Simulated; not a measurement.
**Geometry relaxation, with input and output: Ge5H3 (part 1 of 3)**

- system: Ge5H3 (slab, 8 atoms in the cell)
- method: DFT RPBE, scalar-relativistic, plane waves, PAW, no spin polarisation

The structure derives from an entry of the Crystallography Open Database. The input holds or restrains some coordinates. Forces given for the steps count only the free coordinates.

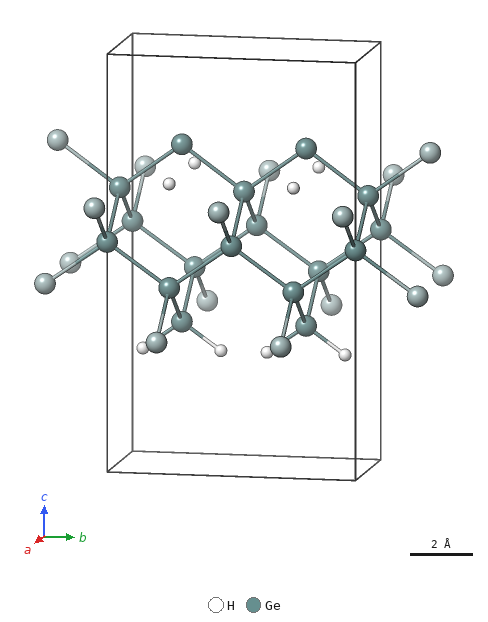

Figure 1. The input geometry (ball-and-stick view of the 1 × 2 repeat of the cell, with the vacuum cut short, seen slightly off an axis; neighbours outside the cell are drawn fainter). An atom can appear more than once, as a periodic image.

The input
```yaml
crystal:
  lattice:
    - [4.1116014166, 0.0, 0.0]
    - [0.0, 4.1116014166, 0.0]
    - [0.0, 0.0, 25.7269744864]
  atoms:
    - { symbol: H, position: [0.5, 0.8137633903, 0.3303925226] }
    - { symbol: H, position: [0.5, 0.1862366097, 0.3303925226] }
    - { symbol: Ge, position: [0.5, 0.5, 0.3658530467] }
    - { symbol: Ge, position: [0.0, 0.5, 0.4223568002] }
    - { symbol: Ge, position: [0.0, 0.0, 0.4783963014] }
    - { symbol: Ge, position: [0.5, 0.0, 0.5349394988] }
    - { symbol: Ge, position: [0.5, 0.5, 0.5926821143] }
    - { symbol: H, position: [0.0, 0.5, 0.5553671941] }
basis:
  ecutwfc: 420
kpoints:
  mp_grid: { grid: [7, 7, 1] }
hamiltonian:
  xc: rpbe
scf:
  occupations: { method: gaussian, width: 0.1 }
output:
  forces: true
  eigenvalues: true
  write_density: true
  write_potential: true
  elf: true
  volumetric_format: npy
relax:
  adjacent_minimum: "off"
  f_tol: 0.03
  max_steps: 70
  constraints: [{ sites: [0, 1, 2, 3] }]
efield:
  axis: 3
  dipole_correction: true
```

Launched with:
```bash
dft run input.yaml --threads 1 --pin off --max-ram 2560MiB --backend cpu --events-out ev --progress --plain --runs-dir out
```

Log
```
Engine: dft, x86_64-unknown-linux-gnu
Pseudopotentials: kind: paw
Pseudopotential: H, paw, valence charge 1, recommended cutoff 420 eV (normal), H.paw
Pseudopotential: Ge, paw, valence charge 14, recommended cutoff 420 eV (normal), Ge.paw
Functional definition: RPBE
  parameter kappa = 0.804
  parameter beta = 0.06672455060314922
  exchange = rpbe_x(kappa = kappa, mu = beta*pi^2/3)
  correlation = pbe_c(beta = beta)
Crystal: 8 atoms, lattice volume = 434.921 Å³
Basis set: ecut = 420 eV, 8469 PW (Γ), exchange–correlation on 60×60×360 points (8 copies of the dense FFT grid, shifted against one another)
Bands: 45, of which v1, the nominal top of the filled ones, is band 37 counted from 1 (36 counted from 0)
Symmetry: 4 space group operations
Space group: Pmm2 (ITA 25), of the structure as read, at distance tolerance 7.6e-5 Å
k-points: 16 of 49
Non-local potential: H, projectors of the file, l = 0: 2, l = 1: 1
Non-local potential: Ge, projectors of the file, l = 0: 2, l = 1: 2, l = 2: 3, l = 3: 1
PAW form: soft (Blöchl's): semilocal exchange-correlation on the pseudo side does not see the compensation charge
PAW frozen core: Ge, regenerated for the run's functional, and the local potential with it (the file was generated under x = pbe(κ = 0.804, μ = 0.2195149727645171), c = pbe(β = 0.06672455060314922))
PAW one-centre angular grid: H, 110 points (default); XC on 64 Gauss nodes
PAW one-centre angular grid: Ge, 590 points (default); XC on 64 Gauss nodes
Initial density: superposition of atomic densities (neutral atoms: chi_scale 0, normalization atom), corrected by the library's trained network
Initial wavefunctions: pseudopotential atomic-orbital guess
Functional: x = rpbe, c = pbe(β = 0.06672455060314922)
SCF iter   1: F=—  HF=-21548.803022 eV  |F-HF|=—  |Δ(HF+E_count)|=         —  Δρ=2.65e-3  dr2=6.51e-2  ethr=1.77e-3  p=0.002 e·Å  D=1.04e-3 V/Å  ΔV_dip=-0.03 eV  dr2_dipole=3.13e-3  V_vac-E_F(+/−)=4.73/4.76 eV  ⟨swp⟩=7.2  Hψ=2899  notcnv=0
efield: sawtooth ramp at fractional position 0.9115 (placed from the atoms, in the widest stretch of the axis that holds none; the zero of the levels goes with the place), width 0.1000; the density the first Hamiltonian is built on has a dipole p = 0.002 e·Å; the dipole correction subtracts the counter field D = 1.04e-3 V/Å, which shifts the + side's vacuum level by -0.03 eV against the − side's; the planar-averaged density in the ramp window peaks in size at 1.1e-5 e/Å³
preconditioner: auto → LDOS  [metal: Δε(μ)=0.097 eV  Ē_g=21.513 eV  σ=0.100 eV  W_gap=0.45  n_scr=60 (ndim 8)  ℏωp=15.2 eV  f_vac=0.647  D(μ)=3.78/eV (n_scr^D=10)  β→1.0]
SCF iter   2: F=—  HF=-21548.792682 eV  |F-HF|=—  |Δ(HF+E_count)|=   1.03e-2  Δρ=1.35e-3  dr2=1.11e-2  ethr=8.92e-5  p=-0.007 e·Å  D=-3.11e-3 V/Å  ΔV_dip=0.08 eV  dr2_dipole=2.11e-4  V_vac-E_F(+/−)=4.81/4.73 eV  ⟨swp⟩=2.0  Hψ=1509  notcnv=0  defer=51
SCF iter   3: F=—  HF=-21548.791409 eV  |F-HF|=—  |Δ(HF+E_count)|=   1.27e-3  Δρ=8.93e-4  dr2=3.26e-3  ethr=1.52e-5  p=-0.004 e·Å  D=-1.75e-3 V/Å  ΔV_dip=0.04 eV  dr2_dipole=1.94e-6  V_vac-E_F(+/−)=4.84/4.79 eV  ⟨swp⟩=2.0  Hψ=1248  notcnv=0  defer=51
SCF iter   4: F=—  HF=-21548.788773 eV  |F-HF|=—  |Δ(HF+E_count)|=   2.64e-3  Δρ=2.22e-4  dr2=5.82e-4  ethr=4.47e-6  p=-0.005 e·Å  D=-2.22e-3 V/Å  ΔV_dip=0.06 eV  dr2_dipole=6.52e-5  V_vac-E_F(+/−)=4.84/4.78 eV  ⟨swp⟩=2.0  Hψ=1251  notcnv=0  defer=51
SCF iter   5: F=—  HF=-21548.788811 eV  |F-HF|=—  |Δ(HF+E_count)|=   3.75e-5  Δρ=1.04e-4  dr2=1.85e-4  ethr=7.97e-7  p=-0.006 e·Å  D=-2.32e-3 V/Å  ΔV_dip=0.06 eV  dr2_dipole=3.30e-5  V_vac-E_F(+/−)=4.85/4.79 eV  ⟨swp⟩=2.0  Hψ=759  notcnv=0  defer=53
SCF iter   6: F=—  HF=-21548.788812 eV  |F-HF|=—  |Δ(HF+E_count)|=   8.58e-7  Δρ=3.39e-5  dr2=2.40e-5  ethr=2.53e-7  p=-0.006 e·Å  D=-2.45e-3 V/Å  ΔV_dip=0.06 eV  dr2_dipole=8.11e-6  V_vac-E_F(+/−)=4.85/4.79 eV  ⟨swp⟩=2.0  Hψ=773  notcnv=0  defer=53
SCF iter   7: F=-21548.788809 eV  HF=-21548.788810 eV  |F-HF|=1.44e-6  |Δ(HF+E_count)|=   1.55e-6  Δρ=1.24e-5  dr2=1.60e-6  ethr=3.08e-8  p=-0.006 e·Å  D=-2.67e-3 V/Å  ΔV_dip=0.07 eV  dr2_dipole=2.40e-7  V_vac-E_F(+/−)=4.86/4.79 eV  ⟨swp⟩=17.2  Hψ=6802  notcnv=0
SCF 1 converged in 7 iterations: F = -21548.788809 eV  dr2 = 1.60e-6
  greatest PAW one-centre occupation: 0.998 electrons in one spin orbital (limit 2), on the Ge atom at site 6 (counted from 0), in its partial waves of l = 2
relax step   1: F+E_penalty+E_count = -21548.78880890 eV  Δ(F+E_penalty+E_count) = +0.000e0 eV  max|allowed force component| = 7.397e-1 eV/Å  Δτ_max = 0.0000 Å  (7 SCF iters, dr2 threshold 2.25e-5 eV, accepted)
Initial density: handed on by an earlier stage of this run
Initial wavefunctions: those handed on with the density
iter 1 solved again at ethr=8.79e-5 eV; its pass at ethr=3.10e-3 eV (dr2=6.42e-2 eV) is discarded
SCF iter   1: F=—  HF=-21548.963416 eV  |F-HF|=—  |Δ(HF+E_count)|=         —  Δρ=2.89e-3  dr2=6.56e-2  ethr=8.79e-5  p=-0.006 e·Å  D=-2.66e-3 V/Å  ΔV_dip=0.07 eV  dr2_dipole=6.31e-3  V_vac-E_F(+/−)=4.94/4.87 eV  ⟨swp⟩=1.0  Hψ=2222  notcnv=0  defer=58
efield: sawtooth ramp at fractional position 0.9115 (handed on by an earlier solve), width 0.1000; the density the first Hamiltonian is built on has a dipole p = -0.006 e·Å; the dipole correction subtracts the counter field D = -2.66e-3 V/Å, which shifts the + side's vacuum level by +0.07 eV against the − side's; the planar-averaged density in the ramp window peaks in size at 7.1e-6 e/Å³
preconditioner: auto → LDOS  [metal: Δε(μ)=0.037 eV  Ē_g=21.603 eV  σ=0.100 eV  W_gap=0.20  n_scr=60 (ndim 8)  ℏωp=15.2 eV  f_vac=0.650  D(μ)=3.18/eV (n_scr^D=8)  β→1.0]
SCF iter   2: F=—  HF=-21548.951283 eV  |F-HF|=—  |Δ(HF+E_count)|=   1.21e-2  Δρ=8.58e-4  dr2=5.35e-3  ethr=8.79e-5  p=-0.011 e·Å  D=-4.38e-3 V/Å  ΔV_dip=0.11 eV  dr2_dipole=5.03e-4  V_vac-E_F(+/−)=4.92/4.81 eV  ⟨swp⟩=2.0  Hψ=825  notcnv=0  defer=58
SCF iter   3: F=—  HF=-21548.952202 eV  |F-HF|=—  |Δ(HF+E_count)|=   9.19e-4  Δρ=4.27e-4  dr2=1.33e-3  ethr=7.33e-6  p=-0.012 e·Å  D=-5.02e-3 V/Å  ΔV_dip=0.13 eV  dr2_dipole=1.12e-5  V_vac-E_F(+/−)=4.92/4.79 eV  ⟨swp⟩=2.1  Hψ=1182  notcnv=0  defer=58
SCF iter   4: F=—  HF=-21548.951902 eV  |F-HF|=—  |Δ(HF+E_count)|=   3.00e-4  Δρ=1.61e-4  dr2=1.46e-4  ethr=1.82e-6  p=-0.012 e·Å  D=-4.88e-3 V/Å  ΔV_dip=0.13 eV  dr2_dipole=5.43e-6  V_vac-E_F(+/−)=4.91/4.78 eV  ⟨swp⟩=2.0  Hψ=1138  notcnv=0  defer=58
SCF iter   5: F=-21548.951864 eV  HF=-21548.951876 eV  |F-HF|=1.15e-5  |Δ(HF+E_count)|=   2.59e-5  Δρ=5.19e-5  dr2=2.03e-5  ethr=4.68e-8  p=-0.012 e·Å  D=-4.86e-3 V/Å  ΔV_dip=0.12 eV  dr2_dipole=1.55e-6  V_vac-E_F(+/−)=4.90/4.78 eV  ⟨swp⟩=16.8  Hψ=6646  notcnv=0
SCF 2 converged in 5 iterations: F = -21548.951864 eV  dr2 = 2.03e-5
relax step   2: F+E_penalty+E_count = -21548.95186421 eV  Δ(F+E_penalty+E_count) = -1.631e-1 eV  max|allowed force component| = 6.153e-1 eV/Å  Δτ_max = 0.1949 Å  (5 SCF iters, dr2 threshold 3.42e-5 eV, accepted)
SCF iter   1: F=—  HF=-21549.135895 eV  |F-HF|=—  |Δ(HF+E_count)|=         —  Δρ=3.13e-3  dr2=4.67e-2  ethr=1.00e-3  p=-0.012 e·Å  D=-4.85e-3 V/Å  ΔV_dip=0.12 eV  dr2_dipole=5.40e-4  V_vac-E_F(+/−)=4.90/4.78 eV  ⟨swp⟩=4.2  Hψ=1511  notcnv=0  defer=52
efield: sawtooth ramp at fractional position 0.9115 (handed on by an earlier solve), width 0.1000; the density the first Hamiltonian is built on has a dipole p = -0.012 e·Å; the dipole correction subtracts the counter field D = -4.85e-3 V/Å, which shifts the + side's vacuum level by +0.12 eV against the − side's; the planar-averaged density in the ramp window peaks in size at 1.4e-5 e/Å³
preconditioner: auto → LDOS  [insulator: Δε(μ)=0.155 eV  Ē_g=21.689 eV  σ=0.100 eV  W_gap=0.62  n_scr=60 (ndim 8)  ℏωp=15.2 eV  f_vac=0.653  D(μ)=2.46/eV (n_scr^D=8)  ε∞_Penn≈1.5  β→1.0]
SCF iter   2: F=—  HF=-21549.126560 eV  |F-HF|=—  |Δ(HF+E_count)|=   9.34e-3  Δρ=8.75e-4  dr2=9.51e-3  ethr=6.40e-5  p=-0.011 e·Å  D=-4.40e-3 V/Å  ΔV_dip=0.11 eV  dr2_dipole=8.08e-4  V_vac-E_F(+/−)=4.88/4.76 eV  ⟨swp⟩=2.0  Hψ=1154  notcnv=0  defer=54
SCF iter   3: F=—  HF=-21549.126785 eV  |F-HF|=—  |Δ(HF+E_count)|=   2.24e-4  Δρ=5.32e-4  dr2=2.69e-3  ethr=1.30e-5  p=-0.010 e·Å  D=-4.07e-3 V/Å  ΔV_dip=0.10 eV  dr2_dipole=3.79e-4  V_vac-E_F(+/−)=4.87/4.77 eV  ⟨swp⟩=2.1  Hψ=1175  notcnv=0  defer=54
SCF iter   4: F=—  HF=-21549.126495 eV  |F-HF|=—  |Δ(HF+E_count)|=   2.90e-4  Δρ=2.49e-4  dr2=1.01e-3  ethr=3.68e-6  p=-0.008 e·Å  D=-3.21e-3 V/Å  ΔV_dip=0.08 eV  dr2_dipole=1.57e-4  V_vac-E_F(+/−)=4.85/4.77 eV  ⟨swp⟩=2.0  Hψ=1141  notcnv=0  defer=54
SCF iter   5: F=—  HF=-21549.126315 eV  |F-HF|=—  |Δ(HF+E_count)|=   1.79e-4  Δρ=1.46e-4  dr2=2.79e-4  ethr=1.38e-6  p=-0.007 e·Å  D=-2.79e-3 V/Å  ΔV_dip=0.07 eV  dr2_dipole=3.47e-5  V_vac-E_F(+/−)=4.85/4.77 eV  ⟨swp⟩=2.0  Hψ=1149  notcnv=0  defer=54
SCF iter   6: F=—  HF=-21549.126285 eV  |F-HF|=—  |Δ(HF+E_count)|=   3.08e-5  Δρ=3.99e-5  dr2=4.25e-5  ethr=3.82e-7  p=-0.006 e·Å  D=-2.52e-3 V/Å  ΔV_dip=0.06 eV  dr2_dipole=9.15e-6  V_vac-E_F(+/−)=4.84/4.78 eV  ⟨swp⟩=2.0  Hψ=775  notcnv=0  defer=54
SCF iter   7: F=-21549.126281 eV  HF=-21549.126282 eV  |F-HF|=1.04e-6  |Δ(HF+E_count)|=   2.85e-6  Δρ=9.02e-6  dr2=1.49e-6  ethr=3.24e-8  p=-0.006 e·Å  D=-2.32e-3 V/Å  ΔV_dip=0.06 eV  dr2_dipole=2.25e-7  V_vac-E_F(+/−)=4.84/4.78 eV  ⟨swp⟩=17.4  Hψ=6448  notcnv=0
SCF 3 converged in 7 iterations: F = -21549.126281 eV  dr2 = 1.49e-6
  Residual-converged pass: ⟨swp⟩=1.0  Hψ=784  notcnv=0  max |occ|·‖R‖ = 6.8e-9 eV (tolerance 1.0e-8 eV)  dr2=1.49e-6  dr2_onsite=1.34e-7  max |Δocc| = 1.2e-10
relax step   3: F+E_penalty+E_count = -21549.12628069 eV  Δ(F+E_penalty+E_count) = -1.744e-1 eV  max|allowed force component| = 6.813e-1 eV/Å  Δτ_max = 0.1951 Å  (7 SCF iters, dr2 threshold 2.37e-5 eV, accepted)
SCF iter   1: F=—  HF=-21549.293628 eV  |F-HF|=—  |Δ(HF+E_count)|=         —  Δρ=2.77e-3  dr2=3.62e-2  ethr=5.97e-4  p=-0.006 e·Å  D=-2.32e-3 V/Å  ΔV_dip=0.06 eV  dr2_dipole=8.28e-4  V_vac-E_F(+/−)=4.73/4.67 eV  ⟨swp⟩=4.2  Hψ=1488  notcnv=0  defer=56
efield: sawtooth ramp at fractional position 0.9115 (handed on by an earlier solve), width 0.1000; the density the first Hamiltonian is built on has a dipole p = -0.006 e·Å; the dipole correction subtracts the counter field D = -2.32e-3 V/Å, which shifts the + side's vacuum level by +0.06 eV against the − side's; the planar-averaged density in the ramp window peaks in size at 8.7e-6 e/Å³
preconditioner: auto → LDOS  [metal: Δε(μ)=0.116 eV  Ē_g=21.741 eV  σ=0.100 eV  W_gap=0.47  n_scr=60 (ndim 8)  ℏωp=15.2 eV  f_vac=0.655  D(μ)=2.07/eV (n_scr^D=6)  β→1.0]
SCF iter   2: F=—  HF=-21549.286008 eV  |F-HF|=—  |Δ(HF+E_count)|=   7.62e-3  Δρ=5.99e-4  dr2=3.51e-3  ethr=4.95e-5  p=-0.005 e·Å  D=-1.88e-3 V/Å  ΔV_dip=0.05 eV  dr2_dipole=2.35e-6  V_vac-E_F(+/−)=4.75/4.70 eV  ⟨swp⟩=2.0  Hψ=1000  notcnv=0  defer=58
SCF iter   3: F=—  HF=-21549.286708 eV  |F-HF|=—  |Δ(HF+E_count)|=   7.00e-4  Δρ=3.13e-4  dr2=1.52e-3  ethr=4.81e-6  p=-0.008 e·Å  D=-3.20e-3 V/Å  ΔV_dip=0.08 eV  dr2_dipole=4.06e-4  V_vac-E_F(+/−)=4.74/4.66 eV  ⟨swp⟩=2.1  Hψ=1149  notcnv=0  defer=58
SCF iter   4: F=—  HF=-21549.286549 eV  |F-HF|=—  |Δ(HF+E_count)|=   1.59e-4  Δρ=1.27e-4  dr2=3.39e-4  ethr=2.08e-6  p=-0.005 e·Å  D=-1.93e-3 V/Å  ΔV_dip=0.05 eV  dr2_dipole=3.01e-5  V_vac-E_F(+/−)=4.74/4.69 eV  ⟨swp⟩=2.0  Hψ=1084  notcnv=0  defer=58
SCF iter   5: F=-21549.286434 eV  HF=-21549.286537 eV  |F-HF|=1.03e-4  |Δ(HF+E_count)|=   1.17e-5  Δρ=8.27e-5  dr2=7.56e-5  ethr=1.37e-7  p=-0.005 e·Å  D=-2.03e-3 V/Å  ΔV_dip=0.05 eV  dr2_dipole=2.12e-5  V_vac-E_F(+/−)=4.73/4.68 eV  ⟨swp⟩=17.4  Hψ=6766  notcnv=0
SCF iter   6: F=-21549.286506 eV  HF=-21549.286511 eV  |F-HF|=4.63e-6  |Δ(HF+E_count)|=   2.67e-5  Δρ=2.48e-5  dr2=9.49e-6  ethr=1.04e-7  p=-0.004 e·Å  D=-1.61e-3 V/Å  ΔV_dip=0.04 eV  dr2_dipole=2.15e-6  V_vac-E_F(+/−)=4.73/4.69 eV  ⟨swp⟩=11.7  Hψ=6173  notcnv=0
SCF 4 converged in 6 iterations: F = -21549.286506 eV  dr2 = 9.49e-6
relax step   4: F+E_penalty+E_count = -21549.28650597 eV  Δ(F+E_penalty+E_count) = -1.602e-1 eV  max|allowed force component| = 6.369e-1 eV/Å  Δτ_max = 0.1971 Å  (6 SCF iters, dr2 threshold 1.00e-4 eV, accepted)
```

The RPBE relaxation behind this (8 atoms in its input) took 8.4 min of wall time on one thread of Intel Xeon at 2.5 GHz (Skylake/Cascade Lake), with a peak memory of 0.66 GiB. The host was shared with other jobs. The program was a development build.
